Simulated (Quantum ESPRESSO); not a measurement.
# Carriers in LiF, part 4 of 5

Wanted: the gap, valleys, effective masses and constant-relaxation-time transport of LiF.

Quantum ESPRESSO 7.5; DFT LDA, scalar-relativistic, plane waves, PseudoDojo stringent norm-conserving pseudopotentials.

So far, gap on the ground-state mesh (eV): step 2 (a first look on a coarse mesh) 7.63; step 3 (relaxing the structure) 7.87. The relaxed cell has a = 3.029, c = 4.649 Å (conventional setting).

### 5. Band mesh and path

A mesh of 24×24×12 points at fixed density shows where the extrema lie and feeds the interpolation.

Contents of nscf.in:

```
&CONTROL
  verbosity = 'high'
  calculation = 'nscf'
  prefix      = 'x'
  outdir      = './tmp'
  pseudo_dir  = './pseudo'
/
&SYSTEM
  nbnd = 20
  ibrav       = 0
  nat         = 4
  ntyp        = 2
  ecutwfc     = 96.0
  occupations = 'fixed'
/
&ELECTRONS
  diago_full_acc = .true.
  diago_thr_init = 1.0d-9
  conv_thr         = 1.0d-12
  mixing_beta      = 0.7
  electron_maxstep = 100
/
ATOMIC_SPECIES
 Li      6.9400  Li.upf
 F      18.9984  F.upf
CELL_PARAMETERS angstrom
     3.028926639    0.000000000    0.000000000
    -1.514463319    2.623127416    0.000000000
     0.000000000    0.000000000    4.648956486
ATOMIC_POSITIONS crystal
 Li     0.333333333   0.666666667   0.384222858
 Li     0.666666667   0.333333333   0.884222858
 F      0.333333333   0.666666667   0.990775142
 F      0.666666667   0.333333333   0.490775142
K_POINTS automatic
 24 24 12 0 0 0
```

Run with:

```
> OMP_NUM_THREADS=1 mpirun -n 4 pw.x -nk 4 -in nscf.in > nscf.out
```

The program printed:

```text
[banner, memory and clock lines left out]
Program PWSCF v.7.5

     Atomic positions and unit cell read from directory:
     ./tmp/x.save/

     Message from routine setup:
     using ibrav=0 with symmetry is DISCOURAGED, use correct ibrav instead

     G-vector sticks info

     bravais-lattice index     =            0
     lattice parameter (alat)  =       5.7238  a.u.
     unit-cell volume          =     249.2644 (a.u.)^3
     number of atoms/cell      =            4
     number of atomic types    =            2
     number of electrons       =        20.00
     number of Kohn-Sham states=           20
     kinetic-energy cutoff     =      96.0000  Ry
     charge density cutoff     =     384.0000  Ry
     Exchange-correlation= SLA  PW   NOGX NOGC
                           (   1   4   0   0   0   0   0)

     celldm(1)=   5.723842  celldm(2)=   0.000000  celldm(3)=   0.000000
     celldm(4)=   0.000000  celldm(5)=   0.000000  celldm(6)=   0.000000

     crystal axes: (cart. coord. in units of alat)
               a(1) = (   1.000000   0.000000   0.000000 )
               a(2) = (  -0.500000   0.866025   0.000000 )
               a(3) = (   0.000000   0.000000   1.534853 )

     reciprocal axes: (cart. coord. in units 2 pi/alat)
               b(1) = (  1.000000  0.577350 -0.000000 )
               b(2) = (  0.000000  1.154701  0.000000 )
               b(3) = (  0.000000 -0.000000  0.651528 )

     PseudoPot. # 1 for Li read from file:
     ./pseudo/Li.upf
     Pseudo is Norm-conserving, Zval =  3.0
     Using radial grid of 1944 points,  4 beta functions with:
                l(1) =   0
                l(2) =   0
                l(3) =   1
                l(4) =   1

     PseudoPot. # 2 for F  read from file:
     ./pseudo/F.upf
     Pseudo is Norm-conserving + core correction, Zval =  7.0
     Using radial grid of  824 points,  5 beta functions with:
                l(1) =   0
                l(2) =   0
                l(3) =   1
                l(4) =   1
                l(5) =   2

     atomic species   valence    mass     pseudopotential
     Li                3.00     6.94000     Li( 1.00)
     F                 7.00    18.99840     F ( 1.00)

     12 Sym. Ops. (no inversion) found ( 6 have fractional translation)

   Cartesian axes

     site n.     atom                  positions (alat units)
         1        Li     tau(   1) = (  -0.0000000   0.5773503   0.5897255  )
         2        Li     tau(   2) = (   0.5000000   0.2886751   1.3571519  )
         3        F      tau(   3) = (  -0.0000000   0.5773503   1.5206940  )
         4        F      tau(   4) = (   0.5000000   0.2886751   0.7532676  )

   Crystallographic axes

     site n.     atom                  positions (cryst. coord.)
         1        Li     tau(   1) = (  0.3333333  0.6666667  0.3842229  )
         2        Li     tau(   2) = (  0.6666667  0.3333333  0.8842229  )
         3        F      tau(   3) = (  0.3333333  0.6666667  0.9907751  )
         4        F      tau(   4) = (  0.6666667  0.3333333  0.4907751  )

     number of k points=   427
                       cart. coord. in units 2pi/alat
        k(    1) = (   0.0000000   0.0000000   0.0000000), wk =   0.0002894
        k(    2) = (   0.0000000   0.0000000   0.0542940), wk =   0.0005787
        k(    3) = (   0.0000000   0.0000000   0.1085880), wk =   0.0005787
        k(    4) = (   0.0000000   0.0000000   0.1628821), wk =   0.0005787
        k(    5) = (   0.0000000   0.0000000   0.2171761), wk =   0.0005787
        k(    6) = (   0.0000000   0.0000000   0.2714701), wk =   0.0005787
        [...]

                       cryst. coord.
        k(    1) = (   0.0000000   0.0000000   0.0000000), wk =   0.0002894
        k(    2) = (   0.0000000   0.0000000   0.0833333), wk =   0.0005787
        k(    3) = (   0.0000000   0.0000000   0.1666667), wk =   0.0005787
        k(    4) = (   0.0000000   0.0000000   0.2500000), wk =   0.0005787
        k(    5) = (   0.0000000   0.0000000   0.3333333), wk =   0.0005787
        k(    6) = (   0.0000000   0.0000000   0.4166667), wk =   0.0005787
        [...]

     Dense  grid:    31657 G-vectors     FFT dimensions: (  36,  36,  60)

     Dynamical RAM for                 wfc:       1.21 MB

     Dynamical RAM for     wfc (w. buffer):       1.21 MB

     Dynamical RAM for           str. fact:       0.97 MB

     Dynamical RAM for           local pot:       0.00 MB

     Dynamical RAM for          nlocal pot:       2.54 MB

     Dynamical RAM for                qrad:       2.25 MB

     Dynamical RAM for          rho,v,vnew:       3.23 MB

     Dynamical RAM for           G-vectors:       2.05 MB

     Dynamical RAM for          h,s,v(r/c):       0.07 MB

     Dynamical RAM for          <psi|beta>:       0.01 MB

     Dynamical RAM for                 psi:       2.42 MB

     Dynamical RAM for                hpsi:       2.42 MB

     Dynamical RAM for      wfcinit/wfcrot:       2.43 MB

     The potential is recalculated from file :
     ./tmp/x.save/charge-density

     Starting wfcs are   12 randomized atomic wfcs +    8 random wfcs

     Band Structure Calculation
     Davidson diagonalization with overlap

     Computing kpt #:     1  of   107 on this pool

     Computing kpt #:     2  of   107 on this pool

     Computing kpt #:     3  of   107 on this pool

     Computing kpt #:     4  of   107 on this pool

     Computing kpt #:     5  of   107 on this pool

     Computing kpt #:     6  of   107 on this pool

     Computing kpt #:     7  of   107 on this pool

     Computing kpt #:     8  of   107 on this pool

     Computing kpt #:     9  of   107 on this pool

     Computing kpt #:    10  of   107 on this pool

     Computing kpt #:    11  of   107 on this pool

     Computing kpt #:    12  of   107 on this pool

     Computing kpt #:    13  of   107 on this pool

     Computing kpt #:    14  of   107 on this pool

     Computing kpt #:    15  of   107 on this pool

     Computing kpt #:    16  of   107 on this pool

[...]
Computing kpt #:   100  of   107 on this pool

     Computing kpt #:   101  of   107 on this pool

     Computing kpt #:   102  of   107 on this pool

     Computing kpt #:   103  of   107 on this pool

     Computing kpt #:   104  of   107 on this pool

     Computing kpt #:   105  of   107 on this pool

     Computing kpt #:   106  of   107 on this pool

     Computing kpt #:   107  of   107 on this pool

     ethr =  1.00E-09,  avg # of iterations = 17.9

     End of band structure calculation

          k = 0.0000 0.0000 0.0000 (  3945 PWs)   bands (ev):

   -39.9153 -39.8464 -19.9193 -19.6177  -3.3184  -1.4238  -1.4238  -1.0323
    -1.0323  -0.7883   7.0847  11.4986  14.9674  17.6779  17.6779  18.8919
    18.8919  20.1729  23.1928  23.9269

          k = 0.0000 0.0000 0.0543 (  3951 PWs)   bands (ev):

   -39.9141 -39.8476 -19.9148 -19.6236  -3.2786  -1.4172  -1.4172  -1.0390
    -1.0390  -0.8364   7.1411  11.3560  15.0918  17.6777  17.6777  18.8456
    18.8456  19.9257  23.5179  24.0139

          k = 0.0000 0.0000 0.1086 (  3945 PWs)   bands (ev):

   -39.9107 -39.8510 -19.9014 -19.6405  -3.1615  -1.3978  -1.3978  -1.0587
    -1.0587  -0.9758   7.3073  10.9849  15.4096  17.6817  17.6817  18.7178
    18.7178  19.3868  24.2655  24.2655

          k = 0.0000 0.0000 0.1629 (  3951 PWs)   bands (ev):

   -39.9052 -39.8565 -19.8798 -19.6669  -2.9736  -1.3669  -1.3669  -1.1934
    -1.0900  -1.0900   7.5743  10.4873  15.8244  17.7014  17.7014  18.5359
    18.5359  18.7882  24.6560  24.6560

     [... levels at further points cut ...]
          k = 0.3333 0.5774-0.3258 (  3978 PWs)   bands (ev):

   -39.8418 -39.8418 -19.6874 -19.6874  -2.6323  -2.6323  -2.3172  -2.3172
    -1.2068  -1.2068  11.6851  11.6851  12.7432  12.7432  18.2339  18.2339
    20.7166  20.7166  21.7158  21.7158

     highest occupied, lowest unoccupied level (ev):    -0.7883    7.0847

     XML data file, pseudopotentials, collected wavefunctions
```

The job ended after 50 s (4 MPI ranks of Arm Neoverse V1, shared host; peak memory 0.08 GiB; 3.4 min of CPU time).

Numbers from this step:

```
gap on the band mesh : 7.873 eV
```

### 6. Bands along a path

The levels are followed along a path through the zone.

A path through the symmetry points, for the eye.

bands.in, as its differences from nscf.in of step 5:

```diff
@@ -2,3 +2,3 @@
   verbosity = 'high'
-  calculation = 'nscf'
+  calculation = 'bands'
   prefix      = 'x'
@@ -34,3 +34,12 @@
  F      0.666666667   0.333333333   0.490775142
-K_POINTS automatic
- 24 24 12 0 0 0
+K_POINTS crystal
+ 75
+   0.000000000  0.000000000  0.000000000 1
+   0.062500000  0.000000000  0.000000000 1
+   0.125000000  0.000000000  0.000000000 1
+   0.187500000  0.000000000  0.000000000 1
+   0.250000000  0.000000000  0.000000000 1
+   0.312500000  0.000000000  0.000000000 1
+   0.375000000  0.000000000  0.000000000 1
+   0.437500000  0.000000000  0.000000000 1
+      [... 67 more points cut here ...]
```

Run with:

```
> OMP_NUM_THREADS=1 mpirun -n 4 pw.x -nk 4 -in bands.in > bands.out
```

The program printed:

```text
[banner, memory and clock lines left out]
Program PWSCF v.7.5

     Atomic positions and unit cell read from directory:
     ./tmp/x.save/

     Message from routine setup:
     using ibrav=0 with symmetry is DISCOURAGED, use correct ibrav instead

     G-vector sticks info

     bravais-lattice index     =            0
     lattice parameter (alat)  =       5.7238  a.u.
     unit-cell volume          =     249.2644 (a.u.)^3
     number of atoms/cell      =            4
     number of atomic types    =            2
     number of electrons       =        20.00
     number of Kohn-Sham states=           20
     kinetic-energy cutoff     =      96.0000  Ry
     charge density cutoff     =     384.0000  Ry
     Exchange-correlation= SLA  PW   NOGX NOGC
                           (   1   4   0   0   0   0   0)

     celldm(1)=   5.723842  celldm(2)=   0.000000  celldm(3)=   0.000000
     celldm(4)=   0.000000  celldm(5)=   0.000000  celldm(6)=   0.000000

     crystal axes: (cart. coord. in units of alat)
               a(1) = (   1.000000   0.000000   0.000000 )
               a(2) = (  -0.500000   0.866025   0.000000 )
               a(3) = (   0.000000   0.000000   1.534853 )

     reciprocal axes: (cart. coord. in units 2 pi/alat)
               b(1) = (  1.000000  0.577350 -0.000000 )
               b(2) = (  0.000000  1.154701  0.000000 )
               b(3) = (  0.000000 -0.000000  0.651528 )

     PseudoPot. # 1 for Li read from file:
     ./pseudo/Li.upf
     Pseudo is Norm-conserving, Zval =  3.0
     Using radial grid of 1944 points,  4 beta functions with:
                l(1) =   0
                l(2) =   0
                l(3) =   1
                l(4) =   1

     PseudoPot. # 2 for F  read from file:
     ./pseudo/F.upf
     Pseudo is Norm-conserving + core correction, Zval =  7.0
     Using radial grid of  824 points,  5 beta functions with:
                l(1) =   0
                l(2) =   0
                l(3) =   1
                l(4) =   1
                l(5) =   2

     atomic species   valence    mass     pseudopotential
     Li                3.00     6.94000     Li( 1.00)
     F                 7.00    18.99840     F ( 1.00)

     12 Sym. Ops. (no inversion) found ( 6 have fractional translation)

   Cartesian axes

     site n.     atom                  positions (alat units)
         1        Li     tau(   1) = (  -0.0000000   0.5773503   0.5897255  )
         2        Li     tau(   2) = (   0.5000000   0.2886751   1.3571519  )
         3        F      tau(   3) = (  -0.0000000   0.5773503   1.5206940  )
         4        F      tau(   4) = (   0.5000000   0.2886751   0.7532676  )

   Crystallographic axes

     site n.     atom                  positions (cryst. coord.)
         1        Li     tau(   1) = (  0.3333333  0.6666667  0.3842229  )
         2        Li     tau(   2) = (  0.6666667  0.3333333  0.8842229  )
         3        F      tau(   3) = (  0.3333333  0.6666667  0.9907751  )
         4        F      tau(   4) = (  0.6666667  0.3333333  0.4907751  )

     number of k points=    75
                       cart. coord. in units 2pi/alat
        k(    1) = (   0.0000000   0.0000000   0.0000000), wk =   0.0266667
        k(    2) = (   0.0625000   0.0360844   0.0000000), wk =   0.0266667
        k(    3) = (   0.1250000   0.0721688   0.0000000), wk =   0.0266667
        k(    4) = (   0.1875000   0.1082532   0.0000000), wk =   0.0266667
        k(    5) = (   0.2500000   0.1443376   0.0000000), wk =   0.0266667
        k(    6) = (   0.3125000   0.1804220   0.0000000), wk =   0.0266667
        [...]

                       cryst. coord.
        k(    1) = (   0.0000000   0.0000000   0.0000000), wk =   0.0266667
        k(    2) = (   0.0625000   0.0000000   0.0000000), wk =   0.0266667
        k(    3) = (   0.1250000   0.0000000   0.0000000), wk =   0.0266667
        k(    4) = (   0.1875000   0.0000000   0.0000000), wk =   0.0266667
        k(    5) = (   0.2500000   0.0000000   0.0000000), wk =   0.0266667
        k(    6) = (   0.3125000   0.0000000   0.0000000), wk =   0.0266667
        [...]

     Dense  grid:    31657 G-vectors     FFT dimensions: (  36,  36,  60)

     Dynamical RAM for                 wfc:       1.21 MB

     Dynamical RAM for     wfc (w. buffer):       1.21 MB

     Dynamical RAM for           str. fact:       0.97 MB

     Dynamical RAM for           local pot:       0.00 MB

     Dynamical RAM for          nlocal pot:       2.54 MB

     Dynamical RAM for                qrad:       2.25 MB

     Dynamical RAM for          rho,v,vnew:       3.23 MB

     Dynamical RAM for           G-vectors:       2.05 MB

     Dynamical RAM for          h,s,v(r/c):       0.07 MB

     Dynamical RAM for          <psi|beta>:       0.01 MB

     Dynamical RAM for                 psi:       2.42 MB

     Dynamical RAM for                hpsi:       2.42 MB

     Dynamical RAM for      wfcinit/wfcrot:       2.43 MB

     The potential is recalculated from file :
     ./tmp/x.save/charge-density

     Starting wfcs are   12 randomized atomic wfcs +    8 random wfcs

     Band Structure Calculation
     Davidson diagonalization with overlap

     Computing kpt #:     1  of    19 on this pool

     Computing kpt #:     2  of    19 on this pool

     Computing kpt #:     3  of    19 on this pool

     Computing kpt #:     4  of    19 on this pool

     Computing kpt #:     5  of    19 on this pool

     Computing kpt #:     6  of    19 on this pool

     Computing kpt #:     7  of    19 on this pool

     Computing kpt #:     8  of    19 on this pool

     Computing kpt #:     9  of    19 on this pool

     Computing kpt #:    10  of    19 on this pool

     Computing kpt #:    11  of    19 on this pool

     Computing kpt #:    12  of    19 on this pool

     Computing kpt #:    13  of    19 on this pool

     Computing kpt #:    14  of    19 on this pool

     Computing kpt #:    15  of    19 on this pool

     Computing kpt #:    16  of    19 on this pool

     Computing kpt #:    17  of    19 on this pool

     Computing kpt #:    18  of    19 on this pool

     Computing kpt #:    19  of    19 on this pool

     ethr =  1.00E-09,  avg # of iterations = 18.5

     End of band structure calculation

          k = 0.0000 0.0000 0.0000 (  3945 PWs)   bands (ev):

   -39.9153 -39.8464 -19.9193 -19.6177  -3.3184  -1.4238  -1.4238  -1.0323
    -1.0323  -0.7883   7.0847  11.4986  14.9674  17.6779  17.6779  18.8919
    18.8919  20.1729  23.1928  23.9269

          k = 0.0625 0.0361 0.0000 (  3967 PWs)   bands (ev):

   -39.9134 -39.8457 -19.9140 -19.6175  -3.2959  -1.4664  -1.4515  -1.0950
    -1.0387  -0.8019   7.1799  11.5485  14.9026  17.5094  17.7045  18.9637
    18.9767  20.1570  22.4269  23.6166

          k = 0.1250 0.0722 0.0000 (  3967 PWs)   bands (ev):

   -39.9079 -39.8438 -19.8988 -19.6171  -3.2308  -1.5962  -1.5271  -1.2569
    -1.0594  -0.8425   7.4527  11.6848  14.7401  17.0701  17.7842  19.1296
    19.1836  19.9289  21.6683  23.1147

          k = 0.1875 0.1083 0.0000 (  3951 PWs)   bands (ev):

   -39.8994 -39.8410 -19.8747 -19.6174  -3.1317  -1.8100  -1.6332  -1.4567
    -1.0952  -0.9100   7.8711  11.8706  14.5228  16.5250  17.9103  19.1768
    19.2547  19.4445  21.4536  22.8699

     [... levels at further points cut ...]
          k = 0.3333 0.5774 0.0000 (  3957 PWs)   bands (ev):

   -39.8420 -39.8420 -19.6818 -19.6818  -3.2249  -2.1499  -2.1499  -1.9591
    -1.4995  -1.4995  11.1975  12.5379  13.7838  13.7838  17.1594  17.1594
    17.4403  20.9296  20.9296  26.1555

     XML data file, pseudopotentials, collected wavefunctions
```

Elapsed: 9.8 s, on 4 MPI ranks; peak memory 0.09 GiB; 39 s of CPU time.

The electronic bands at the labelled points (eV, zero at the Fermi or highest occupied level of the dense run; v1 is the highest filled band, c1 the lowest empty one):

```csv
point,v4,v3,v2,v1,c1,c2
Γ,-0.64,-0.24,-0.24,0.00,7.87,12.29
M,-1.24,-1.22,-0.64,-0.49,11.17,12.29
K,-1.36,-1.17,-0.71,-0.71,11.99,13.33
Γ,-0.64,-0.24,-0.24,0.00,7.87,12.29
A,-0.44,-0.44,-0.44,-0.44,9.64,9.64
L,-0.88,-0.88,-0.65,-0.65,11.11,11.11
H,-1.53,-1.53,-0.42,-0.42,12.47,12.47
A,-0.44,-0.44,-0.44,-0.44,9.64,9.64
jump to L,-0.88,-0.88,-0.65,-0.65,11.11,11.11
M,-1.24,-1.22,-0.64,-0.49,11.17,12.29
jump to H,-1.53,-1.53,-0.42,-0.42,12.47,12.47
K,-1.36,-1.17,-0.71,-0.71,11.99,13.33
```

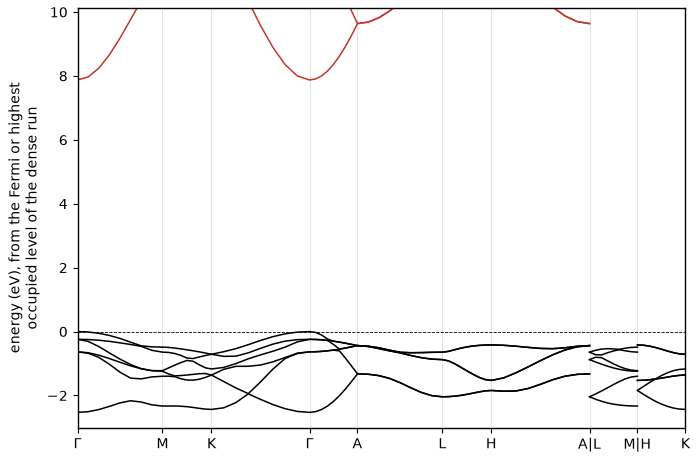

Electronic bands along the path; lines of filled and empty bands in two colours.

On this path the gap is direct, 7.87 eV, with the valence top at Γ and the conduction bottom at Γ.

[end of part 4 of 5]

[Launcher and loader lines and one remark on files are left out of these logs.]

[Logs are printed without paths, hosts, clocks, repeated set-up lines and the standing remarks that a program may print on its own settings, such as how far it seeks lower states.]

[Hosts, paths, dates, database ids (printed as entryN), source tags and the programs' standing remarks are cut or masked in the printed files.]
